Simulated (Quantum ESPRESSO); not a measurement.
# The valence band of TiS2 as photoemission sees it, part 3 of 22

Wanted: projected DOS of TiS2, weighted into photoemission and X-ray emission spectra, at several levels of theory.

Quantum ESPRESSO 7.5; DFT, PBE, plane waves, ultrasoft GBRV pseudopotentials, scalar-relativistic (the session's first sound run).

So far. Step 2 (The base run: self-consistent run): The run ends at a pressure of 0.42 GPa, with forces up to 0.15 eV/Å.

The database entry behind the starting cell is an old determination (1949), so it need not match the best structure at ambient conditions.

## Step 4: Projected DOS and spectra

projwfc.x splits the states by atom and shell, which the spectra need, since each shell has its own cross section.

The input, projwfc.in:

```
&projwfc
  prefix = 'pes'
  outdir = './tmp'
  filpdos = 'pes'
  ngauss = 0
  degauss = 0.00735
  DeltaE = 0.05
  Emin = -20.19
  Emax = 19.81
/
```

Command:

```bash
OMP_NUM_THREADS=1 mpirun -n 4 projwfc.x -nk 4 -in projwfc.in > projwfc.out
```

What it wrote:

```text
[banner, memory and clock lines left out]
Program PROJWFC v.7.5 starts

          URL

     ./tmp/pes.save/

     IMPORTANT: XC functional enforced from input :
     Exchange-correlation= PBE
                           (   1   4   3   4   0   0   0)
     Any further DFT definition will be discarded
     Please, verify this is what you really want

     G-vector sticks info

     Check: negative core charge=   -0.000003

     negative rho (up, down):  1.631E-03 0.000E+00

     Gaussian broadening (read from input): ngauss,degauss=   0    0.007350

     Calling projwave ....

  Problem Sizes
  natomwfc =           18
  nbnd     =           22
  nkstot   =          131
  npwx     =         1681
  nkb      =           54

     Atomic states used for projection
     (read from pseudopotential files):

     state #   1: atom   1 (Ti ), wfc  1 (l=0 m= 1)
     state #   2: atom   1 (Ti ), wfc  2 (l=1 m= 1)
     state #   3: atom   1 (Ti ), wfc  2 (l=1 m= 2)
     state #   4: atom   1 (Ti ), wfc  2 (l=1 m= 3)
     state #   5: atom   1 (Ti ), wfc  3 (l=0 m= 1)
     state #   6: atom   1 (Ti ), wfc  4 (l=2 m= 1)
     state #   7: atom   1 (Ti ), wfc  4 (l=2 m= 2)
     state #   8: atom   1 (Ti ), wfc  4 (l=2 m= 3)
     state #   9: atom   1 (Ti ), wfc  4 (l=2 m= 4)
     state #  10: atom   1 (Ti ), wfc  4 (l=2 m= 5)
     state #  11: atom   2 (S  ), wfc  1 (l=0 m= 1)
     state #  12: atom   2 (S  ), wfc  2 (l=1 m= 1)
     state #  13: atom   2 (S  ), wfc  2 (l=1 m= 2)
     state #  14: atom   2 (S  ), wfc  2 (l=1 m= 3)
     state #  15: atom   3 (S  ), wfc  1 (l=0 m= 1)
     state #  16: atom   3 (S  ), wfc  2 (l=1 m= 1)
     state #  17: atom   3 (S  ), wfc  2 (l=1 m= 2)
     state #  18: atom   3 (S  ), wfc  2 (l=1 m= 3)

 k =   0.0000000000  0.0000000000  0.0000000000
==== e(   1) =   -49.84058 eV ====
     psi = 0.980*[#   1]+0.006*[#  12]+0.006*[#  16]+0.003*[#   5]+0.002*[#  11]
          +0.002*[#  15]
    |psi|^2 = 1.000
==== e(   2) =   -26.06755 eV ====
     psi = 0.989*[#   2]+0.004*[#  11]+0.004*[#  15]+0.001*[#  12]+0.001*[#  16]

    |psi|^2 = 0.999
==== e(   3) =   -26.02204 eV ====
     psi = 0.498*[#   3]+0.498*[#   4]
    |psi|^2 = 0.999
==== e(   4) =   -26.02204 eV ====
     psi = 0.498*[#   3]+0.498*[#   4]
    |psi|^2 = 0.999
==== e(   5) =    -5.93955 eV ====
     psi = 0.340*[#   5]+0.326*[#  11]+0.326*[#  15]+0.008*[#   1]
    |psi|^2 = 1.000
==== e(   6) =    -4.25804 eV ====
     psi = 0.492*[#  11]+0.492*[#  15]+0.008*[#   2]+0.002*[#  12]+0.002*[#  16]

    |psi|^2 = 0.996
==== e(   7) =     2.48357 eV ====
     psi = 0.390*[#  12]+0.390*[#  16]+0.117*[#   6]+0.045*[#   5]+0.021*[#  11]
          +0.021*[#  15]+0.010*[#   1]
    |psi|^2 = 0.994
==== e(   8) =     5.04235 eV ====
     psi = 0.168*[#   9]+0.168*[#  10]+0.130*[#  13]+0.130*[#  14]+0.130*[#  17]
          +0.130*[#  18]+0.064*[#   7]+0.064*[#   8]
    |psi|^2 = 0.984
==== e(   9) =     5.04235 eV ====
     psi = 0.168*[#   9]+0.168*[#  10]+0.130*[#  13]+0.130*[#  14]+0.130*[#  17]
          +0.130*[#  18]+0.064*[#   7]+0.064*[#   8]
    |psi|^2 = 0.984
==== e(  10) =     7.78500 eV ====
     psi = 0.492*[#  12]+0.492*[#  16]+0.002*[#   2]+0.002*[#  11]+0.002*[#  15]

    |psi|^2 = 0.990
==== e(  11) =     7.88035 eV ====
     psi = 0.247*[#  13]+0.247*[#  14]+0.247*[#  17]+0.247*[#  18]+0.001*[#   3]
          +0.001*[#   4]
    |psi|^2 = 0.991
==== e(  12) =     7.88035 eV ====
     psi = 0.247*[#  13]+0.247*[#  14]+0.247*[#  17]+0.247*[#  18]+0.001*[#   3]
          +0.001*[#   4]
    |psi|^2 = 0.991
==== e(  13) =     8.30047 eV ====
     psi = 0.323*[#   7]+0.323*[#   8]+0.155*[#   9]+0.155*[#  10]
    |psi|^2 = 0.959
==== e(  14) =     8.30047 eV ====
     psi = 0.323*[#   7]+0.323*[#   8]+0.155*[#   9]+0.155*[#  10]
    |psi|^2 = 0.959
==== e(  15) =     8.71577 eV ====
     psi = 0.832*[#   6]+0.058*[#  12]+0.058*[#  16]+0.004*[#   5]+0.001*[#  11]
          +0.001*[#  15]+0.001*[#   1]
    |psi|^2 = 0.955
==== e(  16) =    11.25030 eV ====
     psi = 0.157*[#   9]+0.157*[#  10]+0.118*[#  13]+0.118*[#  14]+0.118*[#  17]
          +0.118*[#  18]+0.091*[#   7]+0.091*[#   8]
    |psi|^2 = 0.970
[...]
psi = 0.157*[#   9]+0.157*[#  10]+0.118*[#  13]+0.118*[#  14]+0.118*[#  17]
          +0.118*[#  18]+0.091*[#   7]+0.091*[#   8]
[...]
psi = 0.003*[#  12]+0.003*[#  16]+0.002*[#  11]+0.002*[#  15]
[...]
psi = 0.549*[#   5]+0.135*[#  11]+0.135*[#  15]+0.040*[#  12]+0.040*[#  16]
          +0.001*[#   6]
[...]
psi = 0.046*[#   6]
[...]
k =   0.0000000000  0.0000000000  0.0748902546
[...]
psi = 0.980*[#   1]+0.007*[#  12]+0.007*[#  16]+0.003*[#   5]+0.002*[#  11]
          +0.002*[#  15]
[...]
psi = 0.989*[#   2]+0.004*[#  11]+0.004*[#  15]+0.001*[#  12]+0.001*[#  16]

[...]
psi = 0.498*[#   3]+0.498*[#   4]
[...]
psi = 0.498*[#   3]+0.498*[#   4]
[...]
psi = 0.335*[#   5]+0.326*[#  11]+0.326*[#  15]+0.008*[#   1]+0.002*[#  12]
          +0.002*[#  16]
[...]
+0.003*[#   5]
[...]
+0.025*[#  15]+0.010*[#   1]
[...]
+0.130*[#  18]+0.064*[#   7]+0.064*[#   8]
[...]
+0.130*[#  18]+0.064*[#   7]+0.064*[#   8]
[...]
+0.002*[#   2]+0.001*[#   5]
[...]
+0.001*[#   4]
[...]
+0.001*[#   4]
[...]
+0.001*[#  14]+0.001*[#  17]+0.001*[#  18]
[...]
+0.001*[#  14]+0.001*[#  17]+0.001*[#  18]
[...]
+0.006*[#  15]+0.001*[#   1]
[...]
+0.119*[#  18]+0.092*[#   7]+0.092*[#   8]
[...]
+0.119*[#  18]+0.092*[#   7]+0.092*[#   8]
[...]
psi = 0.043*[#   6]
[...]
k =   0.0000000000  0.0000000000  0.1497805092
[...]
+0.002*[#  15]
[...]
psi = 0.498*[#   3]+0.498*[#   4]
[...]
psi = 0.498*[#   3]+0.498*[#   4]
[...]
+0.006*[#  16]
[...]
+0.008*[#   2]
[...]
+0.036*[#  15]+0.009*[#   1]
[...]
+0.128*[#  18]+0.065*[#   7]+0.065*[#   8]
[...]
+0.128*[#  18]+0.065*[#   7]+0.065*[#   8]
[...]
+0.004*[#   5]+0.002*[#   2]
[...]
+0.012*[#  10]+0.002*[#   5]+0.002*[#  11]+0.002*[#  15]
[...]
+0.101*[#  18]+0.097*[#   7]+0.097*[#   8]+0.007*[#  12]+0.007*[#  16]
          +0.006*[#  11]+0.006*[#  15]+0.003*[#   5]+0.002*[#   6]
[...]
k =   0.0000000000  0.0962250449  0.1497805092
[...]
+0.012*[#   6]+0.003*[#  11]+0.003*[#  15]+0.001*[#   5]
[...]
+0.008*[#  10]+0.006*[#   5]+0.004*[#  11]+0.004*[#  15]
[...]
+0.007*[#  16]+0.005*[#   5]+0.004*[#  11]+0.004*[#  15]
[...]
+0.007*[#   9]+0.007*[#  10]+0.006*[#  11]+0.006*[#  15]
[...]
+0.003*[#   5]+0.002*[#  12]+0.002*[#  16]+0.002*[#   6]
[...]
+0.003*[#  17]+0.003*[#  18]+0.003*[#   7]+0.003*[#   8]
[...]
+0.001*[#   7]+0.001*[#   8]+0.001*[#   9]+0.001*[#  10]
[...]
psi = 0.032*[#   6]+0.002*[#   9]+0.002*[#  10]
[...]
k =   0.0000000000  0.0962250449  0.2246707638
[...]
psi = 0.989*[#   2]+0.004*[#  11]+0.004*[#  15]
[...]
psi = 0.498*[#   3]+0.498*[#   4]
[...]
+0.027*[#   6]+0.008*[#  11]+0.008*[#  15]+0.004*[#   5]
[...]
+0.007*[#  11]+0.007*[#  15]+0.002*[#  12]+0.002*[#  16]
[...]
+0.005*[#  12]+0.005*[#  16]+0.004*[#  11]+0.004*[#  15]
[...]
k =   0.0000000000  0.0962250449 -0.2995610184
[...]
psi = 0.990*[#   2]+0.004*[#  11]+0.004*[#  15]
[...]
psi = 0.498*[#   3]+0.498*[#   4]
[...]
psi = 0.498*[#   3]+0.498*[#   4]
[...]
psi = 0.002*[#  13]+0.002*[#  14]+0.002*[#  17]+0.002*[#  18]
[...]
k =   0.0000000000  0.1924500897  0.0000000000
[...]
psi = 0.487*[#   3]+0.487*[#   4]+0.018*[#   2]+0.002*[#   5]
[...]
psi = 0.498*[#   3]+0.498*[#   4]
[...]
psi = 0.002*[#  13]+0.002*[#  14]+0.002*[#  17]+0.002*[#  18]
[...]
k =   0.0000000000  0.1924500897  0.0748902546
[...]
psi = 0.487*[#   3]+0.487*[#   4]+0.018*[#   2]+0.002*[#   5]
[...]
psi = 0.498*[#   3]+0.498*[#   4]
[...]
psi = 0.002*[#   7]+0.002*[#   8]+0.002*[#   5]
[...]
k =   0.0000000000  0.1924500897  0.1497805092
[...]
psi = 0.498*[#   3]+0.498*[#   4]
[...]
psi = 0.033*[#   6]+0.006*[#   9]+0.006*[#  10]+0.005*[#   5]
[...]
k =   0.0000000000  0.1924500897  0.2246707638
[...]
psi = 0.498*[#   3]+0.498*[#   4]
[...]
k =   0.0000000000  0.1924500897 -0.2995610184
[...]
psi = 0.498*[#   3]+0.498*[#   4]
[...]
k =   0.0000000000  0.2886751346  0.0000000000
[...]
psi = 0.014*[#   6]+0.003*[#   9]+0.003*[#  10]
[...]
k =   0.0000000000  0.2886751346  0.0748902546
[...]
k =   0.0000000000  0.2886751346  0.1497805092
[...]
k =   0.0000000000  0.2886751346  0.2246707638
[...]
k =   0.0000000000  0.2886751346 -0.2995610184
[...]
psi = 0.002*[#   5]+0.001*[#   7]+0.001*[#   8]
[...]
k =   0.0000000000  0.3849001794  0.0000000000
[...]
k =   0.0000000000  0.3849001794  0.0748902546
[...]
+0
[... cut ...]
  16]+0.038*[#  13]+0.038*[#  14]+0.038*[#  17]+0.038*[#  18]
[...]
+0.002*[#   1]
[...]
k =  -0.0833333333  0.3367876570 -0.1497805092
[...]
+0.002*[#   4]
[...]
k =  -0.0833333333  0.3367876570 -0.2246707638
[...]
+0.002*[#  11]+0.002*[#  15]+0.001*[#   2]
[...]
+0.001*[#  17]+0.001*[#  18]
[...]
+0.003*[#   3]+0.003*[#   4]
[...]
+0.001*[#  15]
[...]
+0.001*[#   4]
[...]
+0.010*[#  16]+0.002*[#  11]+0.002*[#  15]
[...]
+0.008*[#  16]+0.003*[#   5]
[...]
+0.032*[#  18]+0.018*[#  11]+0.018*[#  15]
[...]
+0.002*[#  11]+0.002*[#  15]+0.002*[#  12]+0.002*[#  16]
[...]
+0.001*[#  16]
[...]
k =  -0.0833333333  0.4330127019 -0.0748902546
[...]
+0.002*[#  12]+0.002*[#  16]+0.001*[#   5]
[...]
+0.003*[#  15]+0.001*[#   2]+0.001*[#   5]
[...]
+0.001*[#  17]+0.001*[#  18]
[...]
+0.002*[#  17]+0.002*[#  18]
[...]
+0.002*[#   1]
[...]
+0.001*[#   3]+0.001*[#   4]
[...]
+0.003*[#   3]+0.003*[#   4]+0.002*[#   1]
[...]
+0.021*[#   6]+0.004*[#  11]+0.004*[#  15]+0.003*[#   5]
[...]
+0.002*[#   4]
[...]
+0.017*[#  18]+0.011*[#   5]+0.008*[#  11]+0.008*[#  15]
[...]
+0.006*[#  16]
[...]
+0.010*[#  12]+0.010*[#  16]+0.001*[#  11]+0.001*[#  15]
[...]
+0.003*[#  11]+0.003*[#  15]+0.002*[#   5]+0.001*[#   6]
[...]
+0.015*[#  11]+0.015*[#  15]+0.008*[#   6]+0.004*[#   5]
[...]
+0.006*[#  13]+0.006*[#  14]+0.006*[#  17]+0.006*[#  18]+0.003*[#   6]
          +0.002*[#  11]+0.002*[#  15]+0.001*[#   9]+0.001*[#  10]
[...]
+0.011*[#  12]+0.011*[#  16]+0.010*[#   9]+0.010*[#  10]+0.007*[#  11]
          +0.007*[#  15]+0.005*[#   7]+0.005*[#   8]+0.004*[#   6]+0.003*[#   1]

    |psi|^2 = 0.341
==== e(  20) =    16.21441 eV ====
     psi = 0.017*[#   6]+0.010*[#   9]+0.010*[#  10]+0.009*[#   5]+0.002*[#   7]
          +0.002*[#   8]+0.001*[#  13]+0.001*[#  14]+0.001*[#  17]+0.001*[#  18]

    |psi|^2 = 0.056
==== e(  21) =    17.31113 eV ====
     psi = 0.082*[#   5]+0.008*[#  13]+0.008*[#  14]+0.008*[#  17]+0.008*[#  18]
          +0.005*[#  12]+0.005*[#  16]+0.003*[#   6]+0.003*[#  11]+0.003*[#  15]
          +0.002*[#   7]+0.002*[#   8]+0.001*[#   1]+0.001*[#   9]+0.001*[#  10]

    |psi|^2 = 0.139
==== e(  22) =    18.13167 eV ====
     psi = 0.138*[#   5]+0.014*[#  12]+0.014*[#  16]+0.008*[#  13]+0.008*[#  14]
          +0.008*[#  17]+0.008*[#  18]+0.005*[#  11]+0.005*[#  15]+0.004*[#   7]
          +0.004*[#   8]+0.003*[#   6]+0.002*[#   1]+0.001*[#   9]+0.001*[#  10]

    |psi|^2 = 0.222

 k =  -0.0833333333  0.4330127019 -0.1497805092
==== e(   1) =   -49.83023 eV ====
     psi = 0.981*[#   1]+0.003*[#  13]+0.003*[#  14]+0.003*[#  17]+0.003*[#  18]
          +0.002*[#  12]+0.002*[#  16]+0.001*[#   5]
    |psi|^2 = 1.000
==== e(   2) =   -26.12971 eV ====
     psi = 0.491*[#   3]+0.491*[#   4]+0.004*[#  12]+0.004*[#  16]+0.003*[#  11]
          +0.003*[#  15]+0.001*[#   2]+0.001*[#   5]
    |psi|^2 = 0.999
==== e(   3) =   -26.05190 eV ====
     psi = 0.487*[#   3]+0.487*[#   4]+0.019*[#   2]+0.001*[#  13]+0.001*[#  14]
          +0.001*[#  17]+0.001*[#  18]
    |psi|^2 = 0.999
==== e(   4) =   -26.04517 eV ====
     psi = 0.969*[#   2]+0.010*[#   3]+0.010*[#   4]+0.002*[#  13]+0.002*[#  14]
          +0.002*[#  17]+0.002*[#  18]
    |psi|^2 = 0.999
==== e(   5) =    -4.47650 eV ====
     psi = 0.430*[#  11]+0.430*[#  15]+0.090*[#   5]+0.007*[#  12]+0.007*[#  16]
          +0.005*[#  13]+0.005*[#  14]+0.005*[#  17]+0.005*[#  18]
```

The job ended after 1.6 s (4 MPI ranks of Intel Xeon Platinum 8488C (Sapphire Rapids), shared host).

Numbers from this step:

| Item | Value |
| --- | --- |
| zero of energy | Fermi level |
| share of occupied states in no projected shell | 0.0116 of the occupied states in the window |
| DOS at the Fermi level | 0.4293 states/eV/cell |

The DOS has structure finer than the step of the table below, so its rows give means over 2 eV, whole bins alone (the curve runs from -15.4 to 9.17 eV). Peaks (eV: height): total -11.9: 6.72, -2.7: 8.11, 1.6: 6.37, 3.2: 3.94; S 3p -4.3: 3.13, -2.7: 5.3, -1.4: 2.53, 3.3: 1.42; Ti 3d -2.7: 2.56, 0.7: 2.54, 1.6: 5.47, 3.1: 2.35; S 3s -11.9: 6.23; Ti 4s -13.1: 0.204, 7.3: 0.385, 7.9: 0.369, 8.5: 0.462.

* holds the states left over by the projection beside any projected weight of its own. The DOS by E, zero at the Fermi level; means over each step; values in states/eV/cell:

```
E (eV)  total     S 3p    Ti 3d     S 3s    Ti 4s   Ti 4p*
   -14  0.202  0.00495   2.6e-4    0.140   0.0563   5.2e-4
   -12   1.80   0.0348   0.0641     1.61   0.0782   0.0102
   -10      0        0        0        0        0        0
    -8      0        0        0        0        0        0
    -6  0.161    0.119   0.0194  0.00279   0.0191  0.00142
    -4   2.27     1.74    0.336   0.0564   0.0963   0.0433
    -2   3.22     2.41    0.678   0.0449   0.0220   0.0616
     0   1.31    0.423    0.809   0.0109  0.00736   0.0563
     2   2.38    0.390     1.90   0.0128   0.0129   0.0597
     4   1.67    0.567    0.992   0.0331  0.00519   0.0700
     6  0.421   0.0193  0.00809  0.00388   0.0448    0.345
     8   2.18    0.114   0.0503   0.0434    0.301     1.67
```

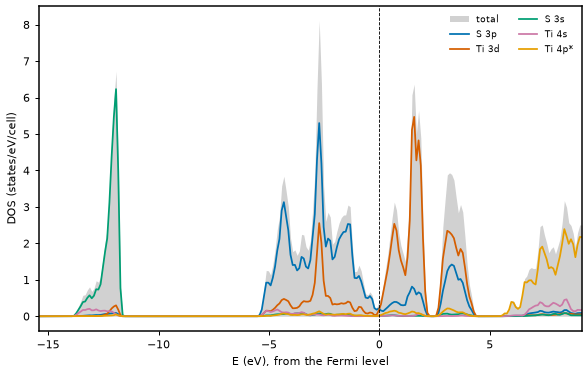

DOS against E.

Sums over each group's atoms; a table of it gives point samples, which can step over narrow peaks. Table of DOS of the group by E, zero at the Fermi level; values in states/eV:

```
E (eV)  S2: S 3p  Ti1: Ti 3d  S2: S 3s  Ti1: Ti 4s
 -15.0         0           0         0           0
 -12.5    0.0493      0.0310      1.42       0.145
 -10.0         0           0         0           0
  -7.5         0           0         0           0
  -5.0     0.865       0.140    0.0229       0.127
  -2.5      2.83        1.14    0.0622      0.0297
   0.0     0.186       0.223   0.00351     0.00234
   2.5    0.0184      0.0481   0.00210      2.8e-5
   5.0         0           0         0           0
   7.5     0.115      0.0444    0.0380       0.305
```

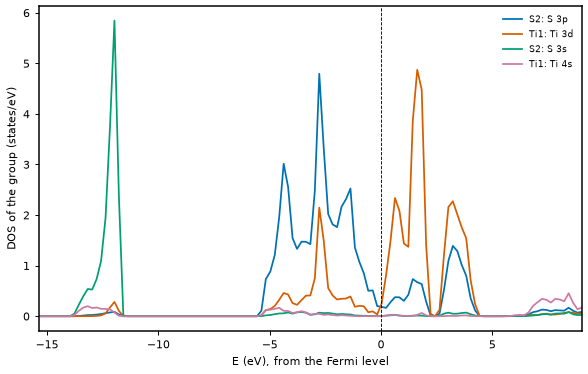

DOS of the group against E.

This run's widths, added to any smearing of the DOS itself: Gaussian 0.45 eV, Lorentzian 0.2 eV. Intensity against binding energy, zero at the Fermi level; values in % of the maximum within 13 eV:

| binding energy (eV) | 21.2 eV | 40.8 eV | 900 eV | 1486.7 eV | 5950 eV |
| --- | --- | --- | --- | --- | --- |
| 0 | 5.88 | 4.47 | 2.18 | 1.31 | 0.339 |
| 2 | 55.2 | 38.0 | 21.4 | 13.2 | 3.89 |
| 4 | 50.6 | 31.3 | 20.9 | 13.4 | 4.88 |
| 6 | 1.75 | 1.21 | 0.803 | 0.547 | 0.260 |
| 8 | 0.382 | 0.387 | 0.352 | 0.296 | 0.233 |
| 10 | 0.180 | 0.582 | 0.847 | 0.821 | 0.792 |
| 12 | - | 58.3 | 98.1 | 98.1 | 98.1 |
| 14 | - | 1.36 | 2.49 | 2.49 | 2.53 |

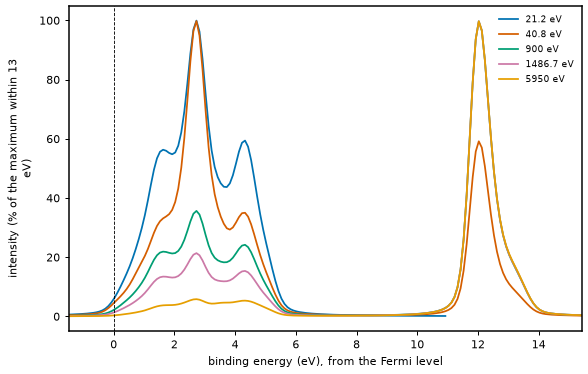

Intensity, plotted against binding energy.

Maxima picked by a test of local sharpness, so broad peaks and shoulders can be missing; peaks within 0.45 eV of a curve's cut are left out. Valence peaks, by row:

```
photon energy (eV)  binding energy (eV)  height (% of the maximum within 13 eV)  main shell  its share (%)
              21.2                4.301                                   59.55        S 3p          85.89
              21.2                2.701                                     100        S 3p          72.31
              21.2                1.651                                   56.32        S 3p          85.78
              40.8                12.05                                   59.28        S 3s          81.21
              40.8                4.301                                   35.15       Ti 3d          74.31
              40.8                2.701                                     100       Ti 3d          88.09
               900                12.05                                     100        S 3s          98.25
               900                4.301                                   24.25        S 3p          83.36
               900                2.701                                   35.66        S 3p          80.13
               900                1.651                                   21.89        S 3p          87.23
              1487                12.05                                     100        S 3s          98.79
              1487                4.301                                   15.39        S 3p           79.2
              1487                2.701                                   21.39        S 3p           80.6
              5950                12.05                                     100        S 3s          99.13
              5950                4.301                                    5.33        S 3p          46.91
              5950                2.701                                   5.828        S 3p          60.64
```

The intensity has structure finer than the step of the table below, so its rows give means over 1 eV, whole bins alone (the curve runs from -15.4 to 1.47 eV). Peaks (eV: height): Ti L-alpha -2.7: 99.7; S K-beta -2.7: 99.9; S K-beta, E along x -2.7: 102; S K-beta, E along y -2.7: 102; S K-beta, E along z -2.7: 95.6.

Shapes are the site's partial DOS without matrix elements, which overweights lines from ligand s bands. Table of intensity by emission energy less the core level's binding energy, zero at the Fermi level; means over each step; values in % of the unpolarised maximum:

```csv
emission energy less the core level's binding energy (eV),Ti L-alpha,S K-beta,"S K-beta, E along x","S K-beta, E along y","S K-beta, E along z","S L2,3"
-14,0.154,0.479,0.440,0.440,0.558,1.58
-13,1.05,1.30,1.16,1.16,1.58,15.3
-12,7.70,1.85,1.48,1.48,2.59,59.1
-11,0.624,0.791,0.713,0.713,0.947,1.12
-10,0.207,0.787,0.779,0.779,0.802,0.158
-9,0.203,1.05,1.06,1.06,1.03,0.0703
-8,0.269,1.57,1.60,1.60,1.52,0.0411
-7,0.440,2.78,2.86,2.86,2.62,0.0289
-6,1.19,7.52,7.91,7.91,6.75,0.0312
-5,12.4,38.6,40.5,40.5,34.9,0.599
-4,25.3,67.0,69.6,69.6,61.9,1.47
-3,63.7,84.7,85.1,85.1,83.9,1.22
-2,36.8,77.4,75.6,75.6,81.1,1.06
-1,16.4,47.3,43.5,43.5,55.0,0.371
0,4.04,13.3,11.6,11.6,16.5,0.0415
```

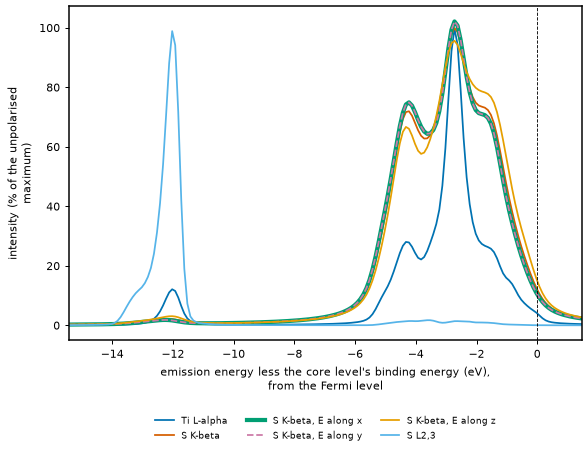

Intensity against emission energy less the core level's binding energy.

(Continued in part 4 of 22.)

[Logs are printed without paths, hosts, clocks, repeated set-up lines and the standing remarks that a program may print on its own settings, such as how far it seeks lower states.]

[Hosts, paths, dates, database ids (printed as entryN), source tags and the programs' standing remarks are cut or masked in the printed files.]

[Maps of the electrostatic potential energy from the unnamed code leave out the sawtooth potential of an applied field or a dipole correction, so their vacuum need not be flat; work functions include it.]

[Peak lists hold at most the 14 tallest peaks of each spectrum; further lines can be left out.]
